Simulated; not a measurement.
**B2PH+ (quartet): one geometry, many settings**

What do other methods and options give for B2PH+ (quartet) at this geometry, and how long do they take?

Computed with an electronic-structure code, Gaussian basis. Level: the settings change from run to run.

19 further runs of the same task are left out: 1 for a known fault of the program, 6 that didn't finish, 12 set aside as unsound or not needed. Runs told in other sessions of the task aren't counted.

### 1 What is computed

The geometry is a PBE0/def2-TZVP stationary point (not a proven minimum) of the parent state, kept for this charge and spin.

4 atoms, charge 1, spin multiplicity 4.

Atoms are counted from 1 here; the program's logs count them from 0.

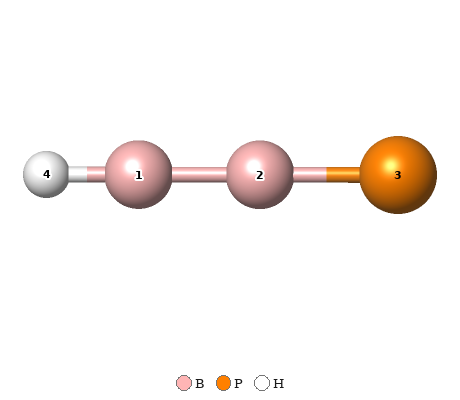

The structure; boron pink, phosphorus orange, hydrogen white; atoms are numbered from 1 in the order of the file.

### 2 CCSD(T) on ROHF/def2-SVP

File in.yaml:

```yaml
crystal:
  periodic: [false, false, false]
  atoms:
    - {symbol: B, position_ang: [0.000000, 0.000000, 0.922225]}
    - {symbol: B, position_ang: [0.000000, 0.000000, -0.629175]}
    - {symbol: P, position_ang: [0.000000, 0.000000, -2.392075]}
    - {symbol: H, position_ang: [0.000000, 0.000000, 2.099025]}
basis:
  gaussian: {orbitals: def2-SVP}
total_charge: 1
magnetization: {spin_polarized: false, initial_magnetization: 3}
correlation: {method: ccsd_t, electrons: outside_noble_gas}
output: {forces: true}
```

Started as:

```bash
dft run in.yaml --threads 1 --pin off --events-out ev --progress --plain --max-ram 2393MiB
```

What it wrote, cut to the lines that bear on the results:

```text
Functional definition: HF
  name "HF"
  cite "Fock, Z. Phys. 61, 126 (1930) doi:10.1007/BF01340294"
  parent pbe
[...]
501 factors; integrals over basis functions are off by at most 1.2e-3 eV
[...]
mean field -10615.58336346 eV, -390.1154931062 hartree, gradient 1.4e-6 eV, S^2 3.750000; 6 other end points of the search recorded, 0 dependent functions left out
[...]
determinant -10615.58336346 eV, -390.1154931062 hartree, with singles and doubles -10621.70297564 eV, -390.3403847061 hartree
determinant -10613.56503263 eV, -390.0413208164 hartree, with singles and doubles -10620.11162098 eV, -390.2819035010 hartree
determinant -10613.12804786 eV, -390.0252619223 hartree, with singles and doubles -10619.68258043 eV, -390.2661365514 hartree
7 core orbitals not correlated: weight in the atoms' cores, before any rotation towards them, 1.000 or more for the frozen orbitals, at most 0.000 for the correlated occupied ones
reference -10615.58336346 eV, -390.1154931062 hartree; 7, 4 occupied and 37, 40 virtual orbitals, 501 factors
second order -4.90009775 eV of doubles, -0.09857361 eV of singles
cycle   1  -6.11970185 eV  change   -9.0e-5 eV  update   8.3e-4
[...]
cycle   9  -6.11982613 eV  change    9.4e-7 eV  update   3.7e-7
perturbative correction -0.19279479 eV, -0.0070850777 hartree
[...]
Total energy: -10621.89598437 eV, -390.3474776461 hartree
Atom 0 at     0.000000     0.000000     0.922225 Å, force    -0.000000     0.000000     1.568280 eV/Å
Atom 1 at     0.000000     0.000000    -0.629175 Å, force     0.000000    -0.000000     1.219699 eV/Å
Atom 2 at     0.000000     0.000000    -2.392075 Å, force    -0.000000    -0.000000    -3.046595 eV/Å
Atom 3 at     0.000000     0.000000     2.099025 Å, force    -0.000000     0.000000     0.258617 eV/Å
Dipole moment:     0.000000    -0.000000     0.563595 e Å
```

Wall time 4.9 s (1 thread of INTEL XEON PLATINUM 8581C at 2.30GHz, shared host).

From the report: correlation -6.3126 eV; T1 0.022; largest double amplitude 0.05.

### 3 BCCD on UHF/cc-pVDZ

Changes to in.yaml since step 2:

```diff
@@ -8,6 +8,6 @@
 basis:
-  gaussian: {orbitals: def2-SVP}
+  gaussian: {orbitals: cc-pVDZ}
 total_charge: 1
-magnetization: {spin_polarized: false, initial_magnetization: 3}
-correlation: {method: ccsd_t, electrons: outside_noble_gas}
+magnetization: {spin_polarized: true, initial_magnetization: 3}
+correlation: {method: bccd, electrons: outside_noble_gas, diis_vectors: 4}
 output: {forces: true}
```

The command is unchanged.

What it wrote, cut to the lines that bear on the results:

```text
Functional definition: HF
  name "HF"
  cite "Fock, Z. Phys. 61, 126 (1930) doi:10.1007/BF01340294"
  parent pbe
[...]
500 factors; integrals over basis functions are off by at most 1.3e-3 eV
[...]
mean field -10620.02750934 eV, -390.2788124551 hartree, gradient 2.1e-6 eV, S^2 3.773786; 6 other end points of the search recorded, 0 dependent functions left out
determinant -10620.02750934 eV, -390.2788124551 hartree, with singles and doubles -10625.92889500 eV, -390.4956843780 hartree
determinant -10618.22140505 eV, -390.2124393467 hartree, with singles and doubles -10624.29132912 eV, -390.4355049419 hartree
determinant -10617.70103598 eV, -390.1933161362 hartree, with singles and doubles -10623.90200505 eV, -390.4211975463 hartree
7 core orbitals not correlated: weight in the atoms' cores, before any rotation towards them, 1.000 or more for the frozen orbitals, at most 0.000 for the correlated occupied ones
reference -10620.02750934 eV, -390.2788124551 hartree; 7, 4 occupied and 37, 40 virtual orbitals, 500 factors
second order -4.72052249 eV of doubles, -0.00000000 eV of singles
cycle   1  -5.89673617 eV  change    4.6e-3 eV  update   7.7e-3
[...]
cycle  12  -5.89425480 eV  change    1.3e-7 eV  update   6.6e-7
[...]
Total energy: -10625.92176414 eV, -390.4954223238 hartree
Atom 0 at     0.000000     0.000000     0.922225 Å, force     0.000000     0.000000     1.776572 eV/Å
Atom 1 at     0.000000     0.000000    -0.629175 Å, force    -0.000000    -0.000000     1.294928 eV/Å
Atom 2 at     0.000000     0.000000    -2.392075 Å, force     0.000000     0.000000    -3.305873 eV/Å
Atom 3 at     0.000000     0.000000     2.099025 Å, force    -0.000000    -0.000000     0.234373 eV/Å
Dipole moment:    -0.000000    -0.000000     0.577536 e Å
```

It took 6 s on 1 thread of INTEL XEON PLATINUM 8581C at 2.30GHz, shared host.

From the report: ⟨S²⟩ of the determinant 3.774 (pure quartet: 3.75); correlation -5.8943 eV; largest double amplitude 0.05.

### 4 CISD/cc-pVDZ

Changes to in.yaml since step 3:

```diff
@@ -10,4 +10,5 @@
 total_charge: 1
-magnetization: {spin_polarized: true, initial_magnetization: 3}
-correlation: {method: bccd, electrons: outside_noble_gas, diis_vectors: 4}
+magnetization: {spin_polarized: false, initial_magnetization: 3}
+hamiltonian: {pseudopotentials: {relativity: none}}
+correlation: {active_space: {ras: {orbitals: [4, 3, 37], electrons: 11, max_holes: 2, max_particles: 2}, fixed_orbitals: true}}
 output: {forces: true}
```

Same command.

What it wrote, cut to the lines that bear on the results:

```text
Functional definition: HF
  name "HF"
  cite "Fock, Z. Phys. 61, 126 (1930) doi:10.1007/BF01340294"
  parent pbe
[...]
500 factors; integrals over basis functions are off by at most 1.3e-3 eV
[...]
mean field -10619.84525883 eV, -390.2721148722 hartree, gradient 1.2e-6 eV, S^2 3.750000; 2 other end points of the search recorded, 0 dependent functions left out
reference -10619.84525883 eV, -390.2721148722 hartree; 14, 11 occupied and 37, 40 virtual orbitals, 500 factors
state -10625.45087461 eV, -390.4781174527 hartree
[...]
Total energy: -10625.45087461 eV, -390.4781174527 hartree
Atom 0 at     0.000000     0.000000     0.922225 Å, force     0.000000     0.000000     1.806279 eV/Å
Atom 1 at     0.000000     0.000000    -0.629175 Å, force    -0.000000    -0.000000     1.250969 eV/Å
Atom 2 at     0.000000     0.000000    -2.392075 Å, force     0.000000    -0.000000    -3.183236 eV/Å
Atom 3 at     0.000000     0.000000     2.099025 Å, force     0.000000     0.000000     0.125988 eV/Å
Dipole moment:    -0.000000     0.000000     0.596023 e Å
```

It took 8.5 s on 1 thread of INTEL XEON PLATINUM 8581C at 2.30GHz, shared host.

From the report: 76,073 determinants.

### 5 CCSDT(Q) on ROHF/STO-3G

File in.yaml:

```yaml
crystal:
  periodic: [false, false, false]
  atoms:
    - {symbol: B, position_ang: [0.000000, 0.000000, 0.922225]}
    - {symbol: B, position_ang: [0.000000, 0.000000, -0.629175]}
    - {symbol: P, position_ang: [0.000000, 0.000000, -2.392075]}
    - {symbol: H, position_ang: [0.000000, 0.000000, 2.099025]}
basis:
  gaussian: {orbitals: STO-3G, fitting: {mean_field: def2-universal-jkfit}}
total_charge: 1
magnetization: {spin_polarized: false, initial_magnetization: 3}
correlation: {method: ccsdt_q, electrons: outside_noble_gas}
accuracy: high
output: {forces: true}
```

Launched as before.

What it wrote, cut to the lines that bear on the results:

```text
Functional definition: HF
  name "HF"
  cite "Fock, Z. Phys. 61, 126 (1930) doi:10.1007/BF01340294"
  parent pbe
[...]
296 factors; integrals over basis functions are off by at most 8.1e-3 eV
[...]
mean field -10500.25801699 eV, -385.8773647940 hartree, gradient 1.4e-8 eV, S^2 3.750000; 6 other end points of the search recorded, 0 dependent functions left out
[...]
determinant -10500.25801699 eV, -385.8773647940 hartree, with singles and doubles -10503.03494072 eV, -385.9794148588 hartree
determinant -10497.93511010 eV, -385.7919995401 hartree, with singles and doubles -10501.82124963 eV, -385.9348125337 hartree
determinant -10497.69857415 eV, -385.7833070045 hartree, with singles and doubles -10501.26228293 eV, -385.9142708866 hartree
7 core orbitals not correlated: weight in the atoms' cores, before any rotation towards them, 1.000 or more for the frozen orbitals, at most 0.000 for the correlated occupied ones
reference -10500.25801699 eV, -385.8773647940 hartree; 7, 4 occupied and 6, 9 virtual orbitals, 296 factors
second order -1.97549660 eV of doubles, -0.03167815 eV of singles
cycle   1  -2.49131494 eV  change   -4.8e-1 eV  update   7.4e-2
[...]
cycle  29  -2.86702099 eV  change  -6.5e-10 eV  update  7.9e-10
perturbative correction -0.00373204 eV, -0.0001371498 hartree
[...]
Total energy: -10503.12877002 eV, -385.9828630219 hartree
Atom 0 at     0.000000     0.000000     0.922225 Å, force     0.000000     0.000000     0.325118 eV/Å
Atom 1 at     0.000000     0.000000    -0.629175 Å, force    -0.000000    -0.000000     2.395668 eV/Å
Atom 2 at     0.000000     0.000000    -2.392075 Å, force     0.000000    -0.000000    -2.930160 eV/Å
Atom 3 at     0.000000     0.000000     2.099025 Å, force    -0.000000     0.000000     0.209374 eV/Å
Dipole moment:     0.000000     0.000000     0.290406 e Å
```

Run time: 10 s. Hardware: 1 thread of INTEL XEON PLATINUM 8581C at 2.30GHz, shared host.

From the report: correlation -2.8708 eV; T1 0.025; largest double amplitude 0.09.

### 6 CISD/6-31++G**

File in.yaml:

```yaml
crystal:
  periodic: [false, false, false]
  atoms:
    - {symbol: B, position_ang: [0.000000, 0.000000, 0.922225]}
    - {symbol: B, position_ang: [0.000000, 0.000000, -0.629175]}
    - {symbol: P, position_ang: [0.000000, 0.000000, -2.392075]}
    - {symbol: H, position_ang: [0.000000, 0.000000, 2.099025]}
basis:
  gaussian: {orbitals: "6-31++G**"}
total_charge: 1
magnetization: {spin_polarized: false, initial_magnetization: 3}
correlation: {active_space: {ras: {orbitals: [4, 3, 53], electrons: 11, max_holes: 2, max_particles: 2}, fixed_orbitals: true}}
```

Launched as before.

What it wrote:

```text
Functional definition: HF
  name "HF"
  cite "Fock, Z. Phys. 61, 126 (1930) doi:10.1007/BF01340294"
  parent pbe
  exchange = exact_x
  correlation = 0
585 factors; integrals over basis functions are off by at most 9.1e-4 eV
mean field evaluation 1: about -10617.7376 eV, gradient 1.6e1 eV
mean field evaluation 2: about -10617.8072 eV, gradient 1.6e1 eV
mean field evaluation 4: about -10619.2834 eV, gradient 1.8e0 eV
mean field evaluation 8: about -10619.3083 eV, gradient 2.6e-3 eV
mean field evaluation 16: about -10619.2863 eV, gradient 1.4e0 eV
mean field evaluation 32: about -10618.0741 eV, gradient 1.6e1 eV
mean field -10619.30831529 eV, -390.2523825611 hartree, gradient 2.8e-6 eV, S^2 3.750000; 3 other end points of the search recorded, 0 dependent functions left out
reference -10619.30831529 eV, -390.2523825611 hartree; 14, 11 occupied and 53, 56 virtual orbitals, 585 factors
state -10624.95258193 eV, -390.4598055346 hartree
Total energy: -10624.95258193 eV, -390.4598055346 hartree
```

It took 12 s on 1 thread of INTEL XEON PLATINUM 8581C at 2.30GHz, shared host.

From the report: 160,918 determinants.

### 7 All runs side by side

Where basis and cores are those of an earlier UCCSDT(Q)/cc-pVDZ run (-10626.1690 eV), and the records show the same count of frozen orbitals and kind of state, the miss against it is given; a blank cell means that this couldn't be shown.

| level | correlated | functions | energy (eV) | from UCCSDT(Q) (meV) | time |
| --- | --- | --- | --- | --- | --- |
| CCSD(T) on ROHF/def2-SVP | outside noble gas | 51 | -10621.8960 |  | 4.9 s |
| BCCD on UHF/cc-pVDZ | outside noble gas | 51 | -10625.9218 | 247.3 | 6 s |
| CISD/cc-pVDZ | valence | 51 | -10625.4509 |  | 8.5 s |
| CCSDT(Q) on ROHF/STO-3G | outside noble gas | 20 | -10503.1288 |  | 10 s |
| CISD/6-31++G** | outside noble gas | 67 | -10624.9526 |  | 12 s |

### 8 Results

| quantity | value |
| --- | --- |
| runs | 5 |
| quickest | CCSD(T) on ROHF/def2-SVP, 4.9 s |
| slowest | CISD/6-31++G**, 12 s |

Total energies in different bases, with other cores or another treatment of relativity can't be set against each other. CISD/6-31++G** took 2 times as long as CCSD(T) on ROHF/def2-SVP; the jobs differ in more than the method.

Hardware for the timed runs behind this: one thread of Intel Xeon Platinum 8581C. The machines were shared with other jobs. The program was a development build.
